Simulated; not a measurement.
# C5H3NS: single points with varied inputs, part 2 of 2

Gaussian basis; the settings change from run to run. Earlier steps stand in the parts before.

## (7) B97M-V/def2-TZVP

Options: charge -1, multiplicity 2, restricted open-shell orbitals, a point charge of 0.50 e beside it, high accuracy.

Contents of in.yaml:

```yaml
crystal:
  periodic: [false, false, false]
  atoms:
    - {symbol: N, position_ang: [1.177307, -3.184206, 0.789525]}
    - {symbol: C, position_ang: [0.848870, -2.116605, 0.503531]}
    - {symbol: C, position_ang: [0.452099, -0.810426, 0.151732]}
    - {symbol: C, position_ang: [-0.778513, -0.231986, 0.342778]}
    - {symbol: C, position_ang: [-0.825176, 1.093148, -0.131266]}
    - {symbol: C, position_ang: [0.364117, 1.495870, -0.670750]}
    - {symbol: S, position_ang: [1.543708, 0.276395, -0.608315]}
    - {symbol: H, position_ang: [-1.604050, -0.753641, 0.806757]}
    - {symbol: H, position_ang: [-1.700632, 1.725361, -0.076934]}
    - {symbol: H, position_ang: [0.605269, 2.454889, -1.104057]}
basis:
  gaussian: {orbitals: def2-TZVP, point_charges: [{charge: 0.50, position_ang: [5.634, -0.139, -0.707]}]}
total_charge: -1
magnetization: {spin_polarized: false, initial_magnetization: 1}
hamiltonian: {xc: {name: B97M-V}}
accuracy: high
output: {forces: true}
```

Started as:

```console
$ dft run in.yaml --threads 4 --pin off --events-out ev --progress --plain --max-ram 10444MiB
```

Log, shortened:

```text
Functional definition: B97M-V
  name "B97M-V"
  cite "Mardirossian & Head-Gordon, J. Chem. Phys. 142, 074111 (2015) doi:10.1063/1.4907719"
  cite "Becke, J. Chem. Phys. 107, 8554 (1997) doi:10.1063/1.475007"
  cite "Vydrov & Van Voorhis, J. Chem. Phys. 133, 244103 (2010) doi:10.1063/1.3521275"
  # Of w^i u^j: cxij and so on, Table III.
[...]
  gx(w, u) = cx00 + cx01*u + cx02*u^2 + (cx10 + cx11*u)*w
  gss(w, u) = css00 + css02*u^2 + css10*w + (css32*w^3 + css42*w^4)*u^2
  gos(w, u) = cos00 + cos01*u + cos03*u^3 + cos10*w + cos32*w^3*u^2
[...]
      + integral(e_c_pw_mod_opposite_spin*gos(b97_w_opposite, b97_u_opposite)) + vv10(b, c)
4229 factors; integrals over basis functions are off by at most 3.1e-8 eV
[...]
mean field -17559.60839733 eV, -645.3037062717 hartree, gradient 6.1e-8 eV, S^2 0.750000; 2 other end points of the search recorded, 0 dependent functions left out
[...]
Atom 0 at     1.177307    -3.184206     0.789525 Å, force     0.718085    -2.091097     0.555140 eV/Å
Atom 1 at     0.848870    -2.116605     0.503531 Å, force    -0.952962     3.243077    -0.890119 eV/Å
Atom 2 at     0.452099    -0.810426     0.151732 Å, force     1.259911    -3.054803     0.727348 eV/Å
Atom 3 at    -0.778513    -0.231986     0.342778 Å, force    -1.932868     1.572556     0.059109 eV/Å
Atom 4 at    -0.825176     1.093148    -0.131266 Å, force    -0.655448    -1.141068     0.642209 eV/Å
Atom 5 at     0.364117     1.495870    -0.670750 Å, force    -0.040676     1.738331    -0.602006 eV/Å
Atom 6 at     1.543708     0.276395    -0.608315 Å, force     1.748758    -0.120491    -0.520641 eV/Å
Atom 7 at    -1.604050    -0.753641     0.806757 Å, force     0.106824     0.096379    -0.072940 eV/Å
Atom 8 at    -1.700632     1.725361    -0.076934 Å, force     0.072653    -0.066799    -0.002647 eV/Å
Atom 9 at     0.605269     2.454889    -1.104057 Å, force    -0.053855    -0.153684     0.068002 eV/Å
Dipole moment:    -0.462818     0.866296    -0.198014 e Å
```

Wall time 1.7 min (4 threads of Arm Neoverse V1, shared host); peak memory 2.4 GiB.

Largest force 3.495 eV/Å.

## (8) RPBE/pcseg-2

Options: atoms shaken by 0.15 Å, density fitting with def2-universal-jkfit, D4 dispersion, high accuracy.

Contents of in.yaml:

```yaml
crystal:
  periodic: [false, false, false]
  atoms:
    - {symbol: N, position_ang: [1.224280, -2.944078, 0.738847]}
    - {symbol: C, position_ang: [0.971764, -2.261623, 0.174013]}
    - {symbol: C, position_ang: [0.620490, -0.825562, 0.009739]}
    - {symbol: C, position_ang: [-0.492822, -0.204239, 0.388139]}
    - {symbol: C, position_ang: [-0.655158, 1.232513, -0.207342]}
    - {symbol: C, position_ang: [0.451994, 1.602798, -0.692634]}
    - {symbol: S, position_ang: [1.571978, 0.448275, -0.492691]}
    - {symbol: H, position_ang: [-1.746758, -0.468865, 0.996493]}
    - {symbol: H, position_ang: [-1.691013, 1.979075, 0.106807]}
    - {symbol: H, position_ang: [0.706444, 2.512548, -1.338901]}
basis:
  gaussian: {orbitals: pcseg-2, fitting: {mean_field: def2-universal-jkfit}}
hamiltonian: {xc: {name: RPBE}, dispersion: d4}
accuracy: high
output: {forces: true}
```

Same command.

Log, shortened:

```text
Functional definition: RPBE
  name "RPBE"
  cite "Hammer, Hansen & Nørskov, Phys. Rev. B 59, 7413 (1999) doi:10.1103/PhysRevB.59.7413"
  cite "Perdew, Burke & Ernzerhof, Phys. Rev. Lett. 77, 3865 (1996) doi:10.1103/PhysRevLett.77.3865"
[...]
634 factors; integrals over basis functions are off by at most 1.2e0 eV
[...]
mean field -17550.81330678 eV, -644.9804926555 hartree, gradient 4.5e-8 eV, S^2 0.000000; 0 other end points of the search recorded, 0 dependent functions left out
[...]
reference -17550.81331100 eV, -644.9804928106 hartree; 28, 28 occupied and 228, 228 virtual orbitals, 634 factors
Total energy: -17551.98696279 eV, -645.0236237183 hartree
Atom 0 at     1.224280    -2.944078     0.738847 Å, force    17.353256   -48.389977    37.542623 eV/Å
Atom 1 at     0.971764    -2.261623     0.174013 Å, force   -17.072326    50.045468   -36.306413 eV/Å
Atom 2 at     0.620490    -0.825562     0.009739 Å, force    -0.507177    -2.046046     0.155372 eV/Å
Atom 3 at    -0.492822    -0.204239     0.388139 Å, force    -8.303281     2.752935     0.968068 eV/Å
Atom 4 at    -0.655158     1.232513    -0.207342 Å, force    -8.104787    -1.997744     5.518873 eV/Å
Atom 5 at     0.451994     1.602798    -0.692634 Å, force     3.353388     4.814283    -3.549433 eV/Å
Atom 6 at     1.571978     0.448275    -0.492691 Å, force     6.497631    -1.453460    -2.572496 eV/Å
Atom 7 at    -1.746758    -0.468865     0.996493 Å, force     3.895352    -0.229853    -1.756021 eV/Å
Atom 8 at    -1.691013     1.979075     0.106807 Å, force     3.044554    -2.437927    -1.289757 eV/Å
Atom 9 at     0.706444     2.512548    -1.338901 Å, force    -0.156610    -1.057679     1.289185 eV/Å
Dipole moment:    -0.247638     0.691068    -0.262960 e Å
```

Wall time 4.9 s (4 threads of Arm Neoverse V1, shared host); peak memory 0.39 GiB.

Largest force 64.142 eV/Å, dipole 3.75 D.

## (9) B2PLYP/aug-pcseg-2

Options: relativity set to scalar.

Contents of in.yaml:

```yaml
crystal:
  periodic: [false, false, false]
  atoms:
    - {symbol: N, position_ang: [1.177307, -3.184206, 0.789525]}
    - {symbol: C, position_ang: [0.848870, -2.116605, 0.503531]}
    - {symbol: C, position_ang: [0.452099, -0.810426, 0.151732]}
    - {symbol: C, position_ang: [-0.778513, -0.231986, 0.342778]}
    - {symbol: C, position_ang: [-0.825176, 1.093148, -0.131266]}
    - {symbol: C, position_ang: [0.364117, 1.495870, -0.670750]}
    - {symbol: S, position_ang: [1.543708, 0.276395, -0.608315]}
    - {symbol: H, position_ang: [-1.604050, -0.753641, 0.806757]}
    - {symbol: H, position_ang: [-1.700632, 1.725361, -0.076934]}
    - {symbol: H, position_ang: [0.605269, 2.454889, -1.104057]}
basis:
  gaussian: {orbitals: aug-pcseg-2}
hamiltonian: {xc: {name: B2PLYP}, pseudopotentials: {relativity: scalar}}
output: {forces: true}
```

The command is unchanged.

Log, shortened:

```text
Functional definition: B2PLYP
  name "B2PLYP"
  cite "Grimme, J. Chem. Phys. 124, 034108 (2006) doi:10.1063/1.2148954"
  cite "Becke, Phys. Rev. A 38, 3098 (1988) doi:10.1103/PhysRevA.38.3098"
  cite "Lee, Yang & Parr, Phys. Rev. B 37, 785 (1988) doi:10.1103/PhysRevB.37.785"
[...]
2470 factors; integrals over basis functions are off by at most 7.6e-4 eV
[...]
mean field -17571.14927984 eV, -645.7278258812 hartree, gradient 5.8e-6 eV, S^2 0.000000; 0 other end points of the search recorded, 1 dependent functions left out
11 core orbitals not correlated: weight in the atoms' cores, before any rotation towards them, 1.000 or more for the frozen orbitals, at most 0.000 for the correlated occupied ones
reference -17571.14948642 eV, -645.7278334731 hartree; 17, 17 occupied and 366, 366 virtual orbitals, 2470 factors
second order -38.10728750 eV of doubles, -0.00000000 eV of singles
[...]
Relativity: scalar
Atom 0 at     1.177307    -3.184206     0.789525 Å, force     0.252726    -0.824973     0.221689 eV/Å
Atom 1 at     0.848870    -2.116605     0.503531 Å, force    -0.207449     0.669208    -0.179327 eV/Å
Atom 2 at     0.452099    -0.810426     0.151732 Å, force     0.013609    -0.115211     0.038859 eV/Å
Atom 3 at    -0.778513    -0.231986     0.342778 Å, force    -0.295508    -0.084793     0.127271 eV/Å
Atom 4 at    -0.825176     1.093148    -0.131266 Å, force    -0.315005     0.135858     0.054672 eV/Å
Atom 5 at     0.364117     1.495870    -0.670750 Å, force     0.032196     0.393626    -0.156619 eV/Å
Atom 6 at     1.543708     0.276395    -0.608315 Å, force     0.351440    -0.043378    -0.099355 eV/Å
Atom 7 at    -1.604050    -0.753641     0.806757 Å, force     0.093695     0.064923    -0.054784 eV/Å
Atom 8 at    -1.700632     1.725361    -0.076934 Å, force     0.107283    -0.075306    -0.007438 eV/Å
Atom 9 at     0.605269     2.454889    -1.104057 Å, force    -0.032986    -0.119954     0.055031 eV/Å
Dipole moment:    -0.338585     0.904127    -0.222428 e Å
```

Wall time 72 s (4 threads of Arm Neoverse V1, shared host); peak memory 2.3 GiB.

Largest force 0.891 eV/Å, dipole 4.76 D.

## (10) SVWN5/def2-TZVPP

Set apart from the defaults: unrestricted orbitals, the search for lower states set to full.

Changes to in.yaml since step 9:

```diff
@@ -14,4 +14,5 @@
 basis:
-  gaussian: {orbitals: aug-pcseg-2}
-hamiltonian: {xc: {name: B2PLYP}, pseudopotentials: {relativity: scalar}}
-output: {forces: true}
+  gaussian: {orbitals: def2-TZVPP}
+magnetization: {spin_polarized: true, initial_magnetization: 0}
+hamiltonian: {xc: {name: SVWN5}}
+scf: {lower_state_search: full}
```

The command is unchanged.

Log:

```text
Functional definition: SVWN5
  name "SVWN5"
  cite "Dirac, Proc. Camb. Phil. Soc. 26, 376 (1930) doi:10.1017/S0305004100016108"
  cite "Slater, Phys. Rev. 81, 385 (1951) doi:10.1103/PhysRev.81.385"
  cite "Vosko, Wilk & Nusair, Can. J. Phys. 58, 1200 (1980) doi:10.1139/p80-159"
  exchange = slater_x
  correlation = vwn5_c
1516 factors; their error is unknown
mean field evaluation 1: about -17440.5512 eV, gradient 7.0e1 eV
mean field evaluation 2: about -17294.5430 eV, gradient 1.8e2 eV
mean field evaluation 4: about -17458.3704 eV, gradient 3.4e1 eV
mean field evaluation 8: about -17464.6327 eV, gradient 7.2e-1 eV
mean field evaluation 16: about -17464.6046 eV, gradient 3.0e-3 eV
mean field evaluation 32: about -17433.6107 eV, gradient 5.4e1 eV
mean field -17464.60457496 eV, -641.8123801956 hartree, gradient 1.8e-5 eV, S^2 0.000000; 1 other end points of the search recorded, 0 dependent functions left out
reference -17464.60460940 eV, -641.8123814613 hartree; 28, 28 occupied and 242, 242 virtual orbitals, 1516 factors
Total energy: -17464.60460940 eV, -641.8123814613 hartree
```

It took 4 s on 4 threads of Arm Neoverse V1, shared host; peak memory 0.6 GiB.

⟨S²⟩ 0.000.

## (11) The runs in one table

| level | charge | multiplicity | geometry | functions | energy (eV) | time |
| --- | --- | --- | --- | --- | --- | --- |
| PBE-QIDH/def2-SVPD | 0 | 1 | relaxed | 171 | -17533.234 | 11 s |
| HF/cc-pVDZ | 0 | 1 | shaken | 117 | -17516.129 | 13 s |
| RPA/ANO-RCC-VTZP | 0 | 1 | relaxed, point charge | 256 | -17568.327 | 12 s |
| wB97X-V/aug-pcseg-2 | 0 | 1 | shaken | 395 | -17557.002 | 22 s |
| wB97X/def2-mTZVP | 0 | 1 | relaxed | 145 | -17558.136 | 14 s |
| B97M-V/def2-TZVP | -1 | 2 | relaxed, point charge | 241 | -17559.608 | 1.7 min |
| RPBE/pcseg-2 | 0 | 1 | shaken | 256 | -17551.987 | 4.9 s |
| B2PLYP/aug-pcseg-2 | 0 | 1 | relaxed | 395 | -17581.438 | 72 s |
| SVWN5/def2-TZVPP | 0 | 1 | relaxed | 270 | -17464.605 | 4 s |

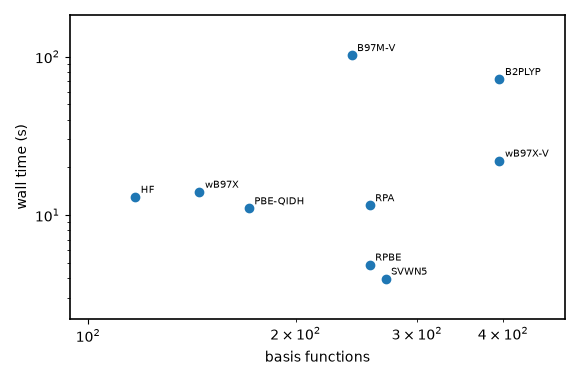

Wall time against the number of basis functions (shared host).

## (12) Results

The summary covers parts 1 to 2.

| quantity | value |
| --- | --- |
| runs | 9 |
| quickest | SVWN5/def2-TZVPP, 4 s |
| slowest | B97M-V/def2-TZVP, 1.7 min |
| spread of total energies, same state and geometry | 116.8 eV |
| dipole, same state and geometry | 4.76 to 4.84 D |

B97M-V/def2-TZVP took 26 times as long as SVWN5/def2-TZVPP. The jobs differ in tasks and options as well as level. Total energies at one charge and spin differ by 117 eV between levels, so only differences within one level mean anything. Some of these runs are scalar-relativistic and others not, which shifts the totals of all-electron atoms past neon by eV; core potentials, where a basis has them, take the core out of the total altogether. At the PBE0-D4/def2-TZVP geometry and in the same state, runs without warnings or point charges leave forces up to 1.10 eV/Å (PBE-QIDH/def2-SVPD), against 64.1 eV/Å where the atoms were moved. At that geometry and state the dipole changes by 2 % between the lowest and highest value.
